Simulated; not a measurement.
# CH6GeN radical: single points with varied inputs, part 2 of 2

Gaussian basis; the settings change from run to run.

### 7 B3LYP5/x2c-TZVPPall

in.yaml

```yaml
crystal:
  periodic: [false, false, false]
  atoms:
    - {symbol: C, position_ang: [-0.752555, 0.942224, -0.724238]}
    - {symbol: Ge, position_ang: [0.917988, 0.148753, -0.061154]}
    - {symbol: N, position_ang: [0.420880, -1.172544, 1.131629]}
    - {symbol: H, position_ang: [-1.379944, 0.154673, -1.147373]}
    - {symbol: H, position_ang: [-0.536942, 1.683751, -1.493926]}
    - {symbol: H, position_ang: [-1.292152, 1.430218, 0.088320]}
    - {symbol: H, position_ang: [1.665047, -0.609336, -1.197578]}
    - {symbol: H, position_ang: [1.170888, -1.762855, 1.463780]}
    - {symbol: H, position_ang: [-0.124808, -0.861082, 1.923439]}
basis:
  gaussian: {orbitals: x2c-TZVPPall}
magnetization: {spin_polarized: true, initial_magnetization: 1}
hamiltonian: {xc: {name: B3LYP5}}
output: {forces: true}
```

Started as:

```bash
$ dft run in.yaml --threads 4 --pin off --events-out ev --progress --plain --max-ram 10444MiB
```

The log of the run, cut to the lines that bear on the results:

```text
Functional definition: B3LYP5
  name "B3LYP5"
  cite "Stephens, Devlin, Chabalowski & Frisch, J. Phys. Chem. 98, 11623 (1994) doi:10.1021/j100096a001"
  cite "Becke, Phys. Rev. A 38, 3098 (1988) doi:10.1103/PhysRevA.38.3098"
  cite "Lee, Yang & Parr, Phys. Rev. B 37, 785 (1988) doi:10.1103/PhysRevB.37.785"
  cite "Vosko, Wilk & Nusair, Can. J. Phys. 58, 1200 (1980) doi:10.1139/p80-159"
[...]
1106 factors; their error is unknown
[...]
mean field -59734.36060004 eV, -2195.1972626475 hartree, gradient 6.1e-5 eV, S^2 0.752577; 0 other end points of the search recorded, 0 dependent functions left out
[...]
reference -59734.36084138 eV, -2195.1972715165 hartree; 26, 25 occupied and 168, 169 virtual orbitals, 1106 factors
Total energy: -59734.36084138 eV, -2195.1972715165 hartree
Relativity: scalar
Atom 0 at    -0.752555     0.942224    -0.724238 Å, force    -0.290143     0.094325    -0.119834 eV/Å
Atom 1 at     0.917988     0.148753    -0.061154 Å, force     0.354121     0.243170    -0.084687 eV/Å
Atom 2 at     0.420880    -1.172544     1.131629 Å, force    -0.087870    -0.234836     0.162403 eV/Å
Atom 3 at    -1.379944     0.154673    -1.147373 Å, force     0.016750     0.042634     0.011350 eV/Å
Atom 4 at    -0.536942     1.683751    -1.493926 Å, force     0.001666    -0.037507     0.035292 eV/Å
Atom 5 at    -1.292152     1.430218     0.088320 Å, force     0.030643    -0.025091    -0.033390 eV/Å
Atom 6 at     1.665047    -0.609336    -1.197578 Å, force    -0.017397    -0.043883    -0.023320 eV/Å
Atom 7 at     1.170888    -1.762855     1.463780 Å, force     0.008822    -0.029348     0.021523 eV/Å
Atom 8 at    -0.124808    -0.861082     1.923439 Å, force    -0.016591    -0.009464     0.030662 eV/Å
Dipole moment:    -0.053440     0.044738     0.203978 e Å
```

Run time: 3.8 s. Hardware: 4 threads of Arm Neoverse V1, shared host; peak memory 0.53 GiB.

Largest force 0.438 eV/Å, dipole 1.04 D, ⟨S²⟩ 0.753.

### 8 r2SCAN50/x2c-TZVPPall

Set apart from the defaults: multiplicity 4, a point charge of -1.00 e beside it, D3(BJ) with three-body dispersion, the search for lower states set to full.

Changes to in.yaml since step 7:

```diff
@@ -13,5 +13,6 @@
 basis:
-  gaussian: {orbitals: x2c-TZVPPall}
-magnetization: {spin_polarized: true, initial_magnetization: 1}
-hamiltonian: {xc: {name: B3LYP5}}
+  gaussian: {orbitals: x2c-TZVPPall, point_charges: [{charge: -1.00, position_ang: [4.522, 0.179, 0.586]}]}
+magnetization: {spin_polarized: true, initial_magnetization: 3}
+hamiltonian: {xc: {name: r2SCAN50}, dispersion: d3bjatm}
+scf: {lower_state_search: full}
 output: {forces: true}
```

Launched as before.

The log of the run, cut to the lines that bear on the results:

```text
Functional definition: r2SCAN50
  name "r2SCAN50"
  cite "Bursch, Neugebauer, Ehlert & Grimme, J. Chem. Phys. 156, 134105 (2022) doi:10.1063/5.0086040"
  cite "Furness, Kaplan, Ning, Perdew & Sun, J. Phys. Chem. Lett. 11, 8208 (2020) doi:10.1021/acs.jpclett.0c02405"
  cite "Furness, Kaplan, Ning, Perdew & Sun, J. Phys. Chem. Lett. 11, 9248 (2020) doi:10.1021/acs.jpclett.0c03077"
  parent r2scan
[...]
1195 factors; their error is unknown
[...]
mean field -59727.92436848 eV, -2194.9607355004 hartree, gradient 6.1e-5 eV, S^2 3.757654; 10 other end points of the search recorded, 0 dependent functions left out
[...]
reference -59727.92437668 eV, -2194.9607358018 hartree; 27, 24 occupied and 167, 170 virtual orbitals, 1195 factors
Total energy: -59727.97719043 eV, -2194.9626766714 hartree
Relativity: scalar
Atom 0 at    -0.752555     0.942224    -0.724238 Å, force    -0.188712     0.168734     0.008042 eV/Å
Atom 1 at     0.917988     0.148753    -0.061154 Å, force     0.959589     2.247627    -3.085929 eV/Å
Atom 2 at     0.420880    -1.172544     1.131629 Å, force     0.841399    -1.053828     0.750759 eV/Å
Atom 3 at    -1.379944     0.154673    -1.147373 Å, force     0.133494     0.228947     0.144709 eV/Å
Atom 4 at    -0.536942     1.683751    -1.493926 Å, force    -0.020168    -0.212093     0.112140 eV/Å
Atom 5 at    -1.292152     1.430218     0.088320 Å, force     0.175708    -0.256873    -0.252174 eV/Å
Atom 6 at     1.665047    -0.609336    -1.197578 Å, force    -0.270509     0.234161     0.551259 eV/Å
Atom 7 at     1.170888    -1.762855     1.463780 Å, force     0.583327    -1.537102     0.161622 eV/Å
Atom 8 at    -0.124808    -0.861082     1.923439 Å, force    -1.912004     0.233165     1.653362 eV/Å
Dipole moment:     0.533438     0.010042    -0.403154 e Å
```

It took 45 s on 4 threads of Arm Neoverse V1, shared host; peak memory 0.77 GiB.

Largest force 3.936 eV/Å, dipole 3.21 D, ⟨S²⟩ 3.758.

### 9 PBE/def2-mTZVPP

Set apart from the defaults: atoms shaken by 0.15 Å.

in.yaml

```yaml
crystal:
  periodic: [false, false, false]
  atoms:
    - {symbol: C, position_ang: [-0.767259, 0.816233, -0.887519]}
    - {symbol: Ge, position_ang: [1.001313, 0.236605, 0.079013]}
    - {symbol: N, position_ang: [0.525480, -1.121371, 1.122067]}
    - {symbol: H, position_ang: [-1.047785, 0.262429, -1.190519]}
    - {symbol: H, position_ang: [-0.612973, 1.921894, -1.304701]}
    - {symbol: H, position_ang: [-1.384576, 1.555847, 0.057176]}
    - {symbol: H, position_ang: [1.578313, -0.687568, -1.108582]}
    - {symbol: H, position_ang: [1.123123, -1.747368, 1.399382]}
    - {symbol: H, position_ang: [-0.242601, -1.017367, 1.944568]}
basis:
  gaussian: {orbitals: def2-mTZVPP}
magnetization: {spin_polarized: true, initial_magnetization: 1}
hamiltonian: {xc: {name: PBE}}
output: {forces: true}
```

Same command.

The log of the run, cut to the lines that bear on the results:

```text
Functional definition: PBE
  name "PBE"
  cite "Perdew, Burke & Ernzerhof, Phys. Rev. Lett. 77, 3865 (1996) doi:10.1103/PhysRevLett.77.3865"
  parent pbe
[...]
1029 factors; their error is unknown
[...]
mean field -59122.43079349 eV, -2172.7092570379 hartree, gradient 3.5e-5 eV, S^2 0.751723; 0 other end points of the search recorded, 0 dependent functions left out
[...]
reference -59122.43082376 eV, -2172.7092581503 hartree; 26, 25 occupied and 83, 84 virtual orbitals, 1029 factors
Total energy: -59122.43082376 eV, -2172.7092581503 hartree
Atom 0 at    -0.767259     0.816233    -0.887519 Å, force    21.098203    46.236594    26.208794 eV/Å
Atom 1 at     1.001313     0.236605     0.079013 Å, force    -0.353625     1.182961    -2.735778 eV/Å
Atom 2 at     0.525480    -1.121371     1.122067 Å, force    -7.535515     3.177683     2.084965 eV/Å
Atom 3 at    -1.047785     0.262429    -1.190519 Å, force   -21.479881   -40.041557   -22.572177 eV/Å
Atom 4 at    -0.612973     1.921894    -1.304701 Å, force     0.143490    -2.933010    -0.665039 eV/Å
Atom 5 at    -1.384576     1.555847     0.057176 Å, force     0.885572    -3.243490    -2.134188 eV/Å
Atom 6 at     1.578313    -0.687568    -1.108582 Å, force     0.400471     0.389679     0.347092 eV/Å
Atom 7 at     1.123123    -1.747368     1.399382 Å, force     4.609894    -4.679605     1.929703 eV/Å
Atom 8 at    -0.242601    -1.017367     1.944568 Å, force     2.231391    -0.089254    -2.463371 eV/Å
Dipole moment:    -0.056855    -0.043815     0.337606 e Å
```

Wall time 1.4 s (4 threads of Arm Neoverse V1, shared host).

Largest force 57.183 eV/Å, dipole 1.66 D, ⟨S²⟩ 0.752.

### 10 rPW86-PBE/aug-cc-pVTZ

in.yaml

```yaml
crystal:
  periodic: [false, false, false]
  atoms:
    - {symbol: C, position_ang: [-0.752555, 0.942224, -0.724238]}
    - {symbol: Ge, position_ang: [0.917988, 0.148753, -0.061154]}
    - {symbol: N, position_ang: [0.420880, -1.172544, 1.131629]}
    - {symbol: H, position_ang: [-1.379944, 0.154673, -1.147373]}
    - {symbol: H, position_ang: [-0.536942, 1.683751, -1.493926]}
    - {symbol: H, position_ang: [-1.292152, 1.430218, 0.088320]}
    - {symbol: H, position_ang: [1.665047, -0.609336, -1.197578]}
    - {symbol: H, position_ang: [1.170888, -1.762855, 1.463780]}
    - {symbol: H, position_ang: [-0.124808, -0.861082, 1.923439]}
basis:
  gaussian: {orbitals: aug-cc-pVTZ}
magnetization: {spin_polarized: true, initial_magnetization: 1}
hamiltonian: {xc: {name: rPW86-PBE}}
output: {forces: true}
```

Same command.

The log of the run, cut to the lines that bear on the results:

```text
Functional definition: rPW86-PBE
  name "rPW86-PBE"
  cite "Murray, Lee & Langreth, J. Chem. Theory Comput. 5, 2754 (2009) doi:10.1021/ct900365q"
  cite "Perdew, Burke & Ernzerhof, Phys. Rev. Lett. 77, 3865 (1996) doi:10.1103/PhysRevLett.77.3865"
  parent pbe
[...]
1221 factors; their error is unknown
[...]
mean field -59172.67387290 eV, -2174.5556561500 hartree, gradient 3.6e-5 eV, S^2 0.751490; 0 other end points of the search recorded, 0 dependent functions left out
[...]
reference -59172.67403762 eV, -2174.5556622034 hartree; 26, 25 occupied and 263, 264 virtual orbitals, 1221 factors
Total energy: -59172.67403762 eV, -2174.5556622034 hartree
Atom 0 at    -0.752555     0.942224    -0.724238 Å, force    -0.356768     0.137969    -0.137700 eV/Å
Atom 1 at     0.917988     0.148753    -0.061154 Å, force     0.559561     0.511420    -0.129195 eV/Å
Atom 2 at     0.420880    -1.172544     1.131629 Å, force    -0.208231    -0.414799     0.148997 eV/Å
Atom 3 at    -1.379944     0.154673    -1.147373 Å, force    -0.071911    -0.055007    -0.047974 eV/Å
Atom 4 at    -0.536942     1.683751    -1.493926 Å, force     0.021193     0.053731    -0.054752 eV/Å
Atom 5 at    -1.292152     1.430218     0.088320 Å, force    -0.041430     0.039071     0.056143 eV/Å
Atom 6 at     1.665047    -0.609336    -1.197578 Å, force     0.074836    -0.141297    -0.151734 eV/Å
Atom 7 at     1.170888    -1.762855     1.463780 Å, force     0.163836    -0.173745     0.104855 eV/Å
Atom 8 at    -0.124808    -0.861082     1.923439 Å, force    -0.141086     0.042656     0.211359 eV/Å
Dipole moment:    -0.082867     0.011566     0.185685 e Å
```

Wall time 16 s (4 threads of Arm Neoverse V1, shared host); peak memory 0.59 GiB.

Largest force 0.769 eV/Å, dipole 0.98 D, ⟨S²⟩ 0.751.

### 11 All runs side by side

| level | charge | multiplicity | geometry | functions | energy (eV) | time |
| --- | --- | --- | --- | --- | --- | --- |
| B2PLYP/x2c-TZVPPall | -1 | 1 | relaxed | 194 | -59725.448 | 31 s |
| MP2/STO-3G | 0 | 2 | shaken | 34 | -58402.410 | 0.25 s |
| SVWN5/STO-3G | 0 | 2 | relaxed | 34 | -58342.641 | 0.85 s |
| B3LYP5/def2-SVPD | 0 | 2 | relaxed | 126 | -59129.714 | 2.3 s |
| r2SCAN/cc-pVDZ | 0 | 4 | relaxed | 85 | -59133.371 | 3.7 s |
| B3LYP5/x2c-TZVPPall | 0 | 2 | relaxed | 194 | -59734.361 | 3.8 s |
| r2SCAN50/x2c-TZVPPall | 0 | 4 | relaxed, point charge | 194 | -59727.977 | 45 s |
| PBE/def2-mTZVPP | 0 | 2 | shaken | 109 | -59122.431 | 1.4 s |
| rPW86-PBE/aug-cc-pVTZ | 0 | 2 | relaxed | 289 | -59172.674 | 16 s |

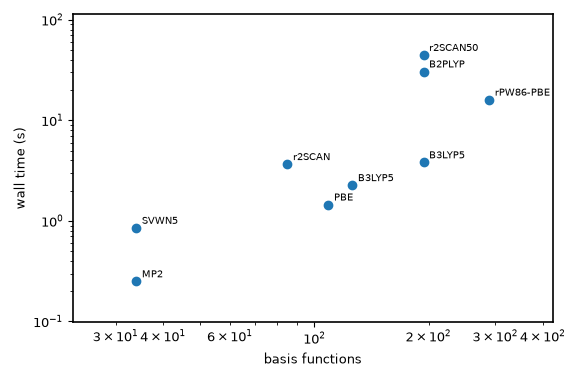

Wall time against the number of basis functions (shared host).

### 12 Results

What follows sums up all 2 parts.

```
                                         quantity                        value
                                             runs                            9
                                         quickest           MP2/STO-3G, 0.25 s
                                          slowest  r2SCAN50/x2c-TZVPPall, 45 s
spread of total energies, same state and geometry                    1391.7 eV
                  dipole, same state and geometry               0.98 to 1.43 D
```

**Reading.** Run time spans a factor of 178, from MP2/STO-3G to r2SCAN50/x2c-TZVPPall. The jobs differ in tasks and options as well as level. The totals spread over 1392 eV; they can't be compared across methods or bases. Some of these runs are scalar-relativistic and others not, which shifts the totals of all-electron atoms past neon by eV; core potentials, where a basis has them, take the core out of the total altogether. At the PBE0-D4/def2-TZVP geometry and in the same state, runs without warnings or point charges leave forces up to 5.06 eV/Å (SVWN5/STO-3G), against 57.2 eV/Å where the atoms were moved. At that geometry and state the dipole changes by 46 % between the lowest and highest value.
